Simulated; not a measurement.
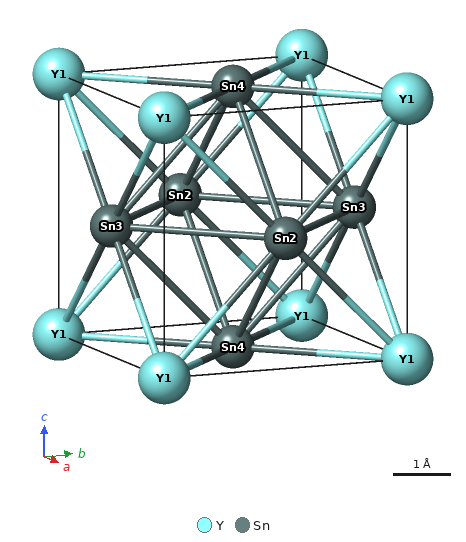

**Figure 1.** The structure as given in the input (ball-and-stick view of the cell of the calculation, seen slightly off an axis; atoms are numbered from 1 in the order of the input). Near neighbours in the crystal (not all of them lie inside the picture): Y has 12 Sn at 3.30 Å; Sn has 8 Sn at 3.30 Å and 4 Y at 3.30 Å.

Run report: YSn3, single-point calculation

YSn3 (Pm-3m, 4 atoms in the cell), computed with DFT PBE, scalar-relativistic, plane waves, PAW, no spin polarisation.

The structure derives from an entry of the Crystallography Open Database. It belongs to a series of runs on one base structure; here: structure reported for this formula (Pm-3m, No. 221). Figures and captions count atoms from 1; the log counts them from 0 in places.

**Input**
```yaml
crystal:
  lattice:
    - [4.666, 0.0, 0.0]
    - [0.0, 4.666, 0.0]
    - [0.0, 0.0, 4.666]
  atoms:
    - { symbol: "Y", position: [0.0, 0.0, 0.0] }
    - { symbol: Sn, position: [0.0, 0.5, 0.5] }
    - { symbol: Sn, position: [0.5, 0.0, 0.5] }
    - { symbol: Sn, position: [0.5, 0.5, 0.0] }
basis:
  ecutwfc: 420
kpoints:
  mp_grid: { grid: [4, 4, 4] }
hamiltonian:
  xc: pbe
scf:
  occupations: { method: gaussian, width: 0.1 }
  lower_state_search: "off"
output:
  forces: true
  stress: true
  eigenvalues: true
```

Run as:
```bash
dft run input.yaml --threads 1 --pin off --max-ram 2560MiB --backend cpu --events-out ev --progress --plain --runs-dir out
```

**The program's output**
```
Engine: dft, x86_64-unknown-linux-gnu
Pseudopotentials: kind: paw
Pseudopotential: Y, paw, valence charge 11, recommended cutoff 420 eV (normal), Y.paw
Pseudopotential: Sn, paw, valence charge 14, recommended cutoff 420 eV (normal), Sn.paw
Functional definition: PBE
  parameter kappa = 0.804
  parameter beta = 0.06672455060314922
  exchange = pbe_x(kappa = kappa, mu = beta*pi^2/3)
  correlation = pbe_c(beta = beta)
Crystal: 4 atoms, lattice volume = 101.586 Å³
Basis set: ecut = 420 eV, 1935 PW (Γ), exchange–correlation on 64×64×64 points (8 copies of the dense FFT grid, shifted against one another)
Bands: 32, of which v1, the nominal top of the filled ones, is band 27 counted from 1 (26 counted from 0)
Symmetry: 48 space group operations
Space group: Pm-3m (ITA 221), of the structure as read, at distance tolerance 4.7e-5 Å
k-points: 10 of 64
Non-local potential: Y, projectors of the file, l = 0: 3, l = 1: 2, l = 2: 2, l = 3: 1
Non-local potential: Sn, projectors of the file, l = 0: 2, l = 1: 2, l = 2: 2, l = 3: 2
PAW form: soft (Blöchl's): semilocal exchange-correlation on the pseudo side does not see the compensation charge
PAW one-centre angular grid: Y, 590 points (default); XC on 64 Gauss nodes
PAW one-centre angular grid: Sn, 590 points (default); XC on 64 Gauss nodes
Initial density: superposition of atomic densities (neutral atoms: chi_scale 0, normalization atom), corrected by the library's trained network
Initial wavefunctions: pseudopotential atomic-orbital guess
Functional: x = pbe(κ = 0.804, μ = 0.2195149727645171), c = pbe(β = 0.06672455060314922)
SCF iter   1: F=—  HF=-21922.952227 eV  |F-HF|=—  |Δ(HF+E_count)|=         —  Δρ=1.33e-3  dr2=3.22e-3  ethr=1.77e-3  ⟨swp⟩=5.8  Hψ=1287  notcnv=0
preconditioner: auto → Kerker (q_TF=auto, 2.448 Å⁻¹)  [metal: Δε(μ)=0.056 eV  Ē_g=18.561 eV  σ=0.100 eV  W_gap=0.30  n_scr=26 (ndim 8)  ℏωp=26.3 eV  f_vac=0.000  D(μ)=3.69/eV (n_scr^D=26)]
SCF iter   2: F=—  HF=-21922.952526 eV  |F-HF|=—  |Δ(HF+E_count)|=   3.00e-4  Δρ=8.37e-4  dr2=1.21e-3  ethr=6.07e-6  ⟨swp⟩=2.2  Hψ=566  notcnv=0
SCF iter   3: F=—  HF=-21922.952467 eV  |F-HF|=—  |Δ(HF+E_count)|=   5.95e-5  Δρ=1.55e-4  dr2=2.17e-5  ethr=2.28e-6  ⟨swp⟩=2.0  Hψ=381  notcnv=0
SCF iter   4: F=—  HF=-21922.952451 eV  |F-HF|=—  |Δ(HF+E_count)|=   1.55e-5  Δρ=5.62e-5  dr2=3.43e-6  ethr=4.10e-8  ⟨swp⟩=2.0  Hψ=548  notcnv=0
SCF iter   5: F=—  HF=-21922.952451 eV  |F-HF|=—  |Δ(HF+E_count)|=   2.58e-8  Δρ=1.54e-5  dr2=3.43e-7  ethr=6.47e-9  ⟨swp⟩=2.0  Hψ=552  notcnv=0
SCF iter   6: F=-21922.952451 eV  HF=-21922.952451 eV  |F-HF|=4.02e-9  |Δ(HF+E_count)|=  5.68e-10  Δρ=4.46e-6  dr2=2.31e-8  ethr=1.89e-10  ⟨swp⟩=8.2  Hψ=1318  notcnv=0
SCF 1 converged in 6 iterations: F = -21922.952451 eV  dr2 = 2.31e-8
  greatest PAW one-centre occupation: 0.993 electrons in one spin orbital (limit 2), on the Y atom at site 0 (counted from 0), in its partial waves of l = 0
SCF converged after 6 iterations
Free energy (F): -21922.952451 eV
Harris-Foulkes:  -21922.952451 eV  (|F-HF|=4.02e-9)
Internal energy: -21922.933533 eV  (E = F + TS)
E sigma→0 (E₀):  -21922.942992 eV
Entropy (-TS):   -0.018919 eV (-4.730 meV/atom)
Fermi energy:    12.372939 eV
--- Per-component energies (eV) ---
  E_band       = -283.429228
  E_kinetic    = 868.132959
  E_local      = -2894.284376  (includes V_loc(G=0)·N_el)
  E_nonlocal   = -47.219534
  E_hartree    = 1699.930630
  E_xc         = -1323.193345
  E_vxc        = -490.296363  (∫ρ·V_xc dr)
  E_paw        = -15234.660712  (= ΣΔE_a)
  E_vpaw       = -1119.617966  (= ΣTr[D̂ρ^β])
  E_aug_tail   = 0.000002  (compensation charges beyond the density's cutoff)
  E_ewald      = -4991.639156
  E_smearing   = -0.018919  (= −TS)
  E_closure    = 0.000000  (closes the sum)
  Σ components = -21922.952451   (vs F -21922.952451, Δ=0.00e0)
--- Forces (eV/Å), atoms counted from 1 ---
  atom   1  Y      0.00000000    -0.00000000     0.00000000
  atom   2  Sn     0.00000000     0.00000000    -0.00000000
  atom   3  Sn     0.00000000    -0.00000000    -0.00000000
  atom   4  Sn     0.00000000     0.00000000     0.00000000
  max |Σ_I F_I| component: 3.41e-29 eV/Å
--- Stress (GPa, compression-positive) ---
        2.001838      -0.000000       0.000000
       -0.000000       2.001838       0.000000
        0.000000       0.000000       2.001838
  P = ⅓ Tr σ = 2.0018 GPa (20.018 kbar)
--- Band table (eV; the first three rows and the last of 10) ---
  k-point 0: bands = ["-30.8938", "-10.9129", "-10.9129", "-10.9129", "-9.3219", "-9.3219", "-9.3219", "-9.3189", "-9.1914", "-9.1914", "-9.1448", "-9.1448", "-9.1448", "-9.1407", "-9.1407", "-9.0383", "-9.0383", "-9.0383", "-9.0246", "1.3680", "7.0748", "7.0748", "9.2063", "9.2063", "9.2063", "13.6025", "13.6025", "13.6025", "13.6645", "14.2191", "14.2191", "14.2191"]
  k-point 1: bands = ["-30.8934", "-10.9363", "-10.9217", "-10.9217", "-9.3169", "-9.2897", "-9.2810", "-9.2810", "-9.1860", "-9.1697", "-9.1588", "-9.1497", "-9.1400", "-9.1343", "-9.1343", "-9.0798", "-9.0798", "-9.0438", "-9.0383", "1.8234", "5.3768", "7.3806", "9.3670", "9.3670", "10.5871", "11.5769", "12.4127", "12.4127", "13.6702", "14.3655", "15.0448", "15.6055"]
  k-point 2: bands = ["-30.8930", "-10.9593", "-10.9304", "-10.9304", "-9.3115", "-9.2436", "-9.1962", "-9.1864", "-9.1864", "-9.1793", "-9.1793", "-9.1787", "-9.1550", "-9.1419", "-9.1338", "-9.1197", "-9.1197", "-9.0745", "-9.0383", "2.8000", "3.7002", "7.8485", "9.5326", "9.5326", "10.2743", "11.9816", "11.9816", "12.3560", "12.9696", "13.7429", "14.7204", "14.8931"]
  k-point 9: bands = ["-30.8919", "-10.9335", "-10.9335", "-10.9335", "-9.2607", "-9.2607", "-9.2607", "-9.2265", "-9.2246", "-9.2246", "-9.2246", "-9.1545", "-9.1545", "-9.1545", "-9.1198", "-9.1198", "-9.0399", "-9.0399", "-9.0399", "5.0564", "5.0564", "5.0564", "7.2274", "8.6014", "8.6014", "8.6014", "13.0595", "14.7239", "14.7239", "15.5564", "15.5564", "15.5564"]
```

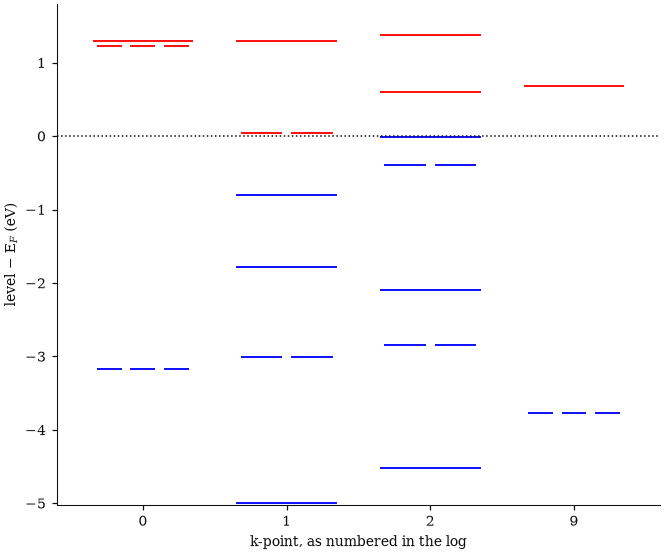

**Figure 2.** Kohn–Sham levels near the Fermi level (dotted) at the few k-points that the log prints; levels within 0.02 eV of each other stand side by side. The system is metallic on the full mesh.

**Summary**

- outcome: converged
- space group (tolerance 0.01 Å): Pm-3m (221)
- electrons treated: 53
- free energy: −21922.9525 eV
- Fermi energy: 12.373 eV
- gap on the k-point mesh: none (metallic)
- pressure: 2.00 GPa
- largest force (length of the vector): under 0.001 eV/Å
- hardware: 1 thread of Intel Xeon (Granite Rapids), 192 GiB of memory available, shared host
- wall time: 1.1 s
- peak memory: 0.38 GiB
